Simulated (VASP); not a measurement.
# Density of states of LaC₂

LaC₂ (space group I4/mmm, No. 139); a = 3.932 Å and c = 6.568 Å. Computed with r²SCAN+rVV10 in VASP (10 × 10 × 10 k-points). The cell was relaxed with r²SCAN+rVV10. Zero is the Fermi level.

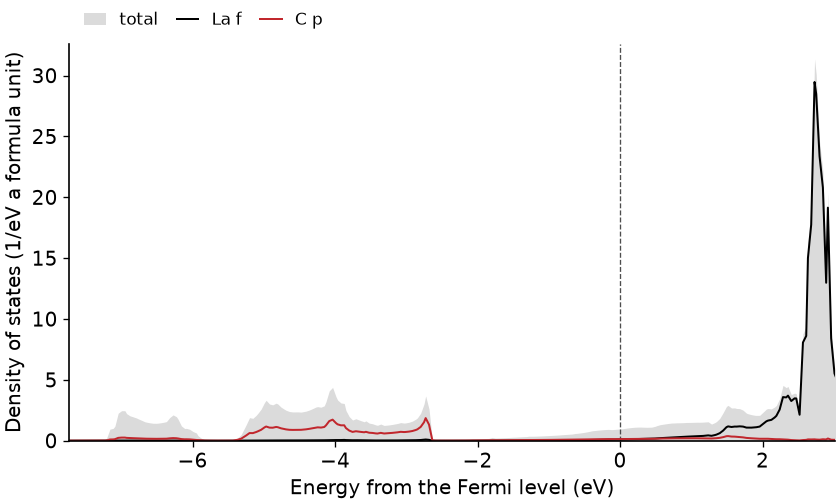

At the Fermi level there are 0.96 states per eV and formula unit. That is more than the 0.49 that the 2 eV below average. The filled states reach without a break from zero down to about −2.2 eV and hold 1 electron a formula unit. Below them, between −5.4 and −2.6 eV, lie states for 6 electrons. Below them, between −7.2 and −5.8 eV, lie states for 2 electrons. The run's other 10 electrons a formula unit lie deeper. The curves by orbital count only what lies inside spheres round the atoms. r²SCAN puts the empty La 4f states 2 to 3 eV too low.

Run time: 8.2 min on 2 MPI ranks of AMD EPYC 7R43 (Zen 3), shared host (VASP, SCF and DOS, r2SCAN+rVV10, LaC2, 3 atoms, k-mesh 10×10×10, cutoff 520 eV).
